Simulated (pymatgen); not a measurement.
# Powder pattern of Al₂Mo₃C

Al₂Mo₃C is cubic, space group P4₁32 (No. 213). The X-ray powder pattern was calculated from the crystal structure from 2° to 30° for X-rays of 0.8352 Å (kinematic theory, neutral, spherical atoms, B factors of 0.4 to 0.8 Å²). Lines under 0.5 % of the strongest are left out. Each line is drawn as a peak 0.11° wide.

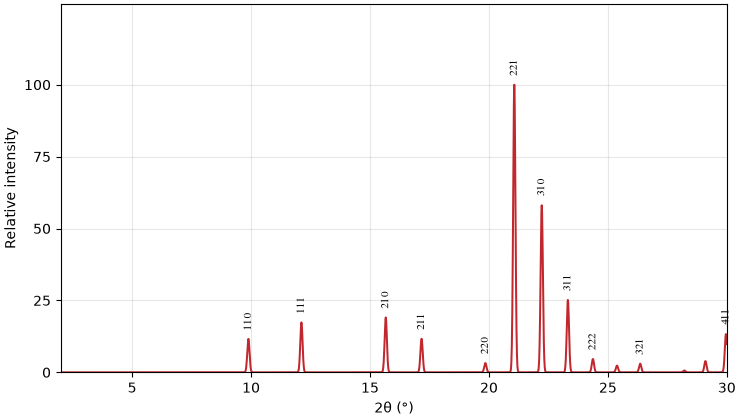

## Questions

1. The line at 22.22° is (310). How long is the edge of the cubic cell?
2. Which spacing of lattice planes gives the strongest line?
3. Where would the line at 22.22° stand with Cu Kα radiation (1.54184 Å)?

## Answers

1. a = d√10 = 2.167 × 3.162 = 6.85 Å.
2. d = λ / (2 sin θ) = 0.8352 / (2 × sin 10.530°) = 2.285 Å; the planes are (221).
3. The spacing stays at 2.167 Å, so sin θ = 1.54184 / (2 × 2.167) = 0.3558 and 2θ = 41.7°.

The run (pymatgen, X-ray powder pattern, Al2Mo3C) took 2.3 s on 1 thread of Arm Neoverse N1, shared host.
